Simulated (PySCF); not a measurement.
# AlH₃Cl (charge −1): single-point calculation

The run: single-point calculation of AlH₃Cl, charge −1, multiplicity 3. Method and program: PBE0/STO-3G, UKS (PySCF 2.14.0).

The geometry is that of the parent species in another charge or spin state. The geometry comes from this level: GFN2-xTB.

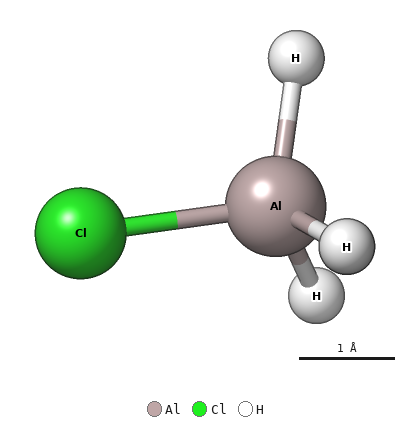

Fig. 1: The structure as given in the input (ball-and-stick view, seen at a tilt). Sticks mark near contacts. Bond lengths as drawn: Al–Cl 2.10 Å and Al–H 1.61 Å.

Key numbers

```csv
quantity,value
outcome,converged
total energy,−695.813105 hartree
basis functions,21
⟨S²⟩,2.002
hardware,"1 thread of Intel Xeon @ 2.50GHz (Skylake/Cascade Lake), 16 GiB of memory available, shared host"
wall time,10 s
peak memory,0.22 GiB
```

Remarks

Also noted for this run: dipole of an ion depends on the origin; the logged alpha LUMO, the gap or both are in doubt.

Input (job.py)
```python
from pyscf import gto, dft

mol = gto.M(
    atom='''
Al    -0.004630     0.000794    -0.253620
Cl     0.026173    -0.034695     3.707284
H      2.895249     0.022072    -1.165942
H     -1.465275     2.521632    -1.115770
H     -1.451518    -2.509802    -1.171933
''',
    spin=2,
    verbose=4,
    max_memory=1860,
    basis='sto-3g',
    charge=-1,
    unit='bohr',
)

mf = dft.UKS(mol)
mf.xc = 'pbe0'
mf.grids.level = 5
mf.conv_tol = 1e-10
mf.kernel()
if not mf.converged:
    mf = mf.newton().run(mf.mo_coeff, mf.mo_occ)

etot = mf.e_tot
print('E = %.10f Eh' % etot)
```

Launch command:
```bash
OMP_NUM_THREADS=1 python job.py
```

What the program printed
```
PySCF version 2.14.0

[INPUT] num. atoms = 5
[INPUT] num. electrons = 34
[INPUT] charge = -1
[INPUT] spin (= nelec alpha-beta = 2S) = 2
[INPUT] symmetry False subgroup None
[INPUT] Mole.unit = bohr
[INPUT] Symbol           X                Y                Z      unit          X                Y                Z       unit  Magmom
[INPUT]  1 Al    -0.002450090487   0.000420166705  -0.134209924234 AA   -0.004630000000   0.000794000000  -0.253620000000 Bohr   0.0
[INPUT]  2 Cl     0.013850155141  -0.018359803333   1.961810207208 AA    0.026173000000  -0.034695000000   3.707284000000 Bohr   0.0
[INPUT]  3 H      1.532099790739   0.011679999399  -0.616989935654 AA    2.895249000000   0.022072000000  -1.165942000000 Bohr   0.0
[INPUT]  4 H     -0.775390137731   1.334390188727  -0.590440056628 AA   -1.465275000000   2.521632000000  -1.115770000000 Bohr   0.0
[INPUT]  5 H     -0.768110246840  -1.328130022321  -0.620160236325 AA   -1.451518000000  -2.509802000000  -1.171933000000 Bohr   0.0

nuclear repulsion = 78.2294500317201
number of shells = 13
number of NR pGTOs = 63
number of NR cGTOs = 21
basis = sto-3g
ecp = {}

******** <class 'pyscf.dft.uks.UKS'> ********
method = UKS
initial guess = minao
damping factor = 0
level_shift factor = 0
DIIS = <class 'pyscf.scf.diis.CDIIS'>
diis_start_cycle = 1
diis_space = 8
diis_damp = 0
SCF conv_tol = 1e-10
SCF conv_tol_grad = None
SCF max_cycles = 50
direct_scf = True
direct_scf_tol = 1e-13
number electrons alpha = 18  beta = 16
XC library pyscf.dft.libxc version 7.0.0
    S. Lehtola, C. Steigemann, M. J.T. Oliveira, and M. A.L. Marques.,  SoftwareX 7, 1–5 (2018)
XC functionals = pbe0
radial grids:
    Treutler-Ahlrichs [JCP 102, 346 (1995); DOI:10.1063/1.469408] (M4) radial grids

becke partition: Becke, JCP 88, 2547 (1988); DOI:10.1063/1.454033
pruning grids: <function nwchem_prune>
grids dens level: 5
symmetrized grids: False
atomic radii adjust function: <function treutler_atomic_radii_adjust>
small_rho_cutoff = 0
Set gradient conv threshold to 1e-05
tot grids = 156720
init E= -695.651041269987
  alpha nocc = 18  HOMO = 0.156391652311039  LUMO = 0.24270850655616

WARN: beta  nocc = 16  HOMO -0.314734383417855 >= LUMO -0.314506633255791

WARN: HOMO 0.156391652311039 >= LUMO -0.314506633255791

cycle= 1 E= -695.770752975229  delta_E= -0.12  |g|= 0.136  |ddm|= 2.72
  alpha nocc = 18  HOMO = 0.464430286748819  LUMO = 0.670273081468673
  beta  nocc = 16  HOMO = 0.12985393970162  LUMO = 0.137403523226356

WARN: HOMO 0.464430286748819 >= LUMO 0.137403523226356

cycle= 2 E= -695.678446162608  delta_E= 0.0923  |g|= 0.261  |ddm|= 1.88
  alpha nocc = 18  HOMO = 0.487916314429202  LUMO = 0.666699717799045
  beta  nocc = 16  HOMO = 0.104820614695509  LUMO = 0.140120593186377

WARN: HOMO 0.487916314429202 >= LUMO 0.140120593186377

cycle= 3 E= -695.809061246542  delta_E= -0.131  |g|= 0.0288  |ddm|= 1.15
  alpha nocc = 18  HOMO = 0.482802638140756  LUMO = 0.66297453745584
  beta  nocc = 16  HOMO = 0.0935023377246935  LUMO = 0.151784865567896

WARN: HOMO 0.482802638140756 >= LUMO 0.151784865567896

cycle= 4 E= -695.81087296308  delta_E= -0.00181  |g|= 0.0199  |ddm|= 0.238
  alpha nocc = 18  HOMO = 0.47805913201596  LUMO = 0.661513004880804
  beta  nocc = 16  HOMO = 0.0980634191570559  LUMO = 0.15411875526263

WARN: HOMO 0.47805913201596 >= LUMO 0.15411875526263

cycle= 5 E= -695.811927819499  delta_E= -0.00105  |g|= 0.00776  |ddm|= 0.162
  alpha nocc = 18  HOMO = 0.47549200496764  LUMO = 0.662413006923185
  beta  nocc = 16  HOMO = 0.0981132541673425  LUMO = 0.15742778772463

WARN: HOMO 0.47549200496764 >= LUMO 0.15742778772463

cycle= 6 E= -695.812599999707  delta_E= -0.000672  |g|= 0.00552  |ddm|= 0.19
  alpha nocc = 18  HOMO = 0.47317557196144  LUMO = 0.662979072579312
  beta  nocc = 16  HOMO = 0.097800268173338  LUMO = 0.159664631322592

WARN: HOMO 0.47317557196144 >= LUMO 0.159664631322592

cycle= 7 E= -695.812893079032  delta_E= -0.000293  |g|= 0.00309  |ddm|= 0.126
  alpha nocc = 18  HOMO = 0.470678860581077  LUMO = 0.664320898978063
  beta  nocc = 16  HOMO = 0.0969236191107393  LUMO = 0.162751837749178

WARN: HOMO 0.470678860581077 >= LUMO 0.162751837749178

cycle= 8 E= -695.813075888331  delta_E= -0.000183  |g|= 0.00166  |ddm|= 0.145
  alpha nocc = 18  HOMO = 0.470377034464503  LUMO = 0.664900859655271
  beta  nocc = 16  HOMO = 0.0967029569423553  LUMO = 0.163475230217662

WARN: HOMO 0.470377034464503 >= LUMO 0.163475230217662

cycle= 9 E= -695.813096281121  delta_E= -2.04e-05  |g|= 0.000784  |ddm|= 0.0397
  alpha nocc = 18  HOMO = 0.470312393617664  LUMO = 0.664925143930787
  beta  nocc = 16  HOMO = 0.0964589554103032  LUMO = 0.163831825914865

WARN: HOMO 0.470312393617664 >= LUMO 0.163831825914865

cycle= 10 E= -695.813102481893  delta_E= -6.2e-06  |g|= 0.000449  |ddm|= 0.0199
  alpha nocc = 18  HOMO = 0.470172411011238  LUMO = 0.664864907082856
  beta  nocc = 16  HOMO = 0.0964174490155215  LUMO = 0.163914781414379

WARN: HOMO 0.470172411011238 >= LUMO 0.163914781414379

cycle= 11 E= -695.81310372095  delta_E= -1.24e-06  |g|= 0.000298  |ddm|= 0.00703
  alpha nocc = 18  HOMO = 0.470284583770247  LUMO = 0.664855037025794
  beta  nocc = 16  HOMO = 0.0964172584523356  LUMO = 0.1638589621151

WARN: HOMO 0.470284583770247 >= LUMO 0.1638589621151

cycle= 12 E= -695.813104416178  delta_E= -6.95e-07  |g|= 0.000218  |ddm|= 0.00574
  alpha nocc = 18  HOMO = 0.470191305303199  LUMO = 0.664847390937038
  beta  nocc = 16  HOMO = 0.096420156971354  LUMO = 0.163891101710241

WARN: HOMO 0.470191305303199 >= LUMO 0.163891101710241

cycle= 13 E= -695.81310493545  delta_E= -5.19e-07  |g|= 8.66e-05  |ddm|= 0.00708
  alpha nocc = 18  HOMO = 0.470223031948868  LUMO = 0.664848073707372
  beta  nocc = 16  HOMO = 0.0964180000164356  LUMO = 0.163876313413417

WARN: HOMO 0.470223031948868 >= LUMO 0.163876313413417

cycle= 14 E= -695.813105008921  delta_E= -7.35e-08  |g|= 1.76e-05  |ddm|= 0.0032
  alpha nocc = 18  HOMO = 0.470232534939288  LUMO = 0.664855115314845
  beta  nocc = 16  HOMO = 0.0964260666160517  LUMO = 0.16386688979075

WARN: HOMO 0.470232534939288 >= LUMO 0.16386688979075

cycle= 15 E= -695.813105010459  delta_E= -1.54e-09  |g|= 4.62e-06  |ddm|= 0.000332
  alpha nocc = 18  HOMO = 0.470230356636501  LUMO = 0.664854947218911
  beta  nocc = 16  HOMO = 0.0964256123495346  LUMO = 0.163868150766723

WARN: HOMO 0.470230356636501 >= LUMO 0.163868150766723

cycle= 16 E= -695.813105010573  delta_E= -1.15e-10  |g|= 5.6e-07  |ddm|= 0.000133
  alpha nocc = 18  HOMO = 0.470230582752984  LUMO = 0.664854786866935
  beta  nocc = 16  HOMO = 0.0964255973279684  LUMO = 0.163867975884307

WARN: HOMO 0.470230582752984 >= LUMO 0.163867975884307

cycle= 17 E= -695.813105010575  delta_E= -1.25e-12  |g|= 2.4e-07  |ddm|= 1.46e-05
  alpha nocc = 18  HOMO = 0.470230599340906  LUMO = 0.664854754296186
  beta  nocc = 16  HOMO = 0.0964255719958973  LUMO = 0.163867954294086
```

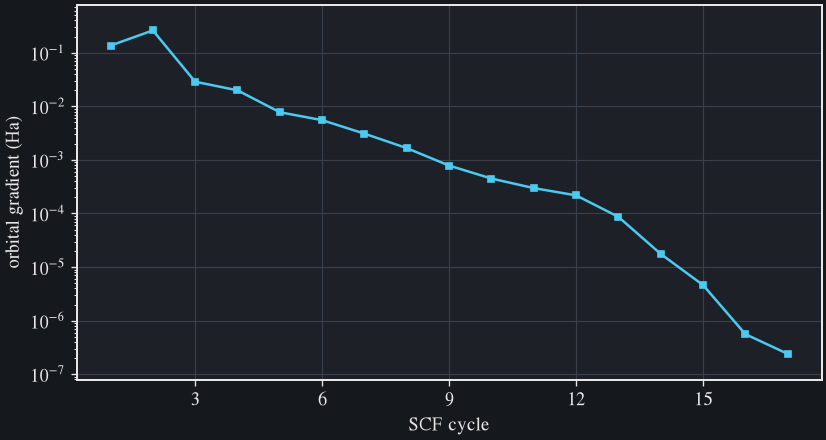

Fig. 2: Convergence of the self-consistent field: orbital gradient against the SCF cycle. The residual falls almost steadily, with no more than small rises.

```
WARN: HOMO 0.470230599340906 >= LUMO 0.163867954294086

Extra cycle  E= -695.813105010575  delta_E= 1.14e-13  |g|= 1.16e-07  |ddm|= 2.27e-06
converged SCF energy = -695.813105010575  <S^2> = 2.0024382  2S+1 = 3.001625
E = -695.8131050106 Eh
```
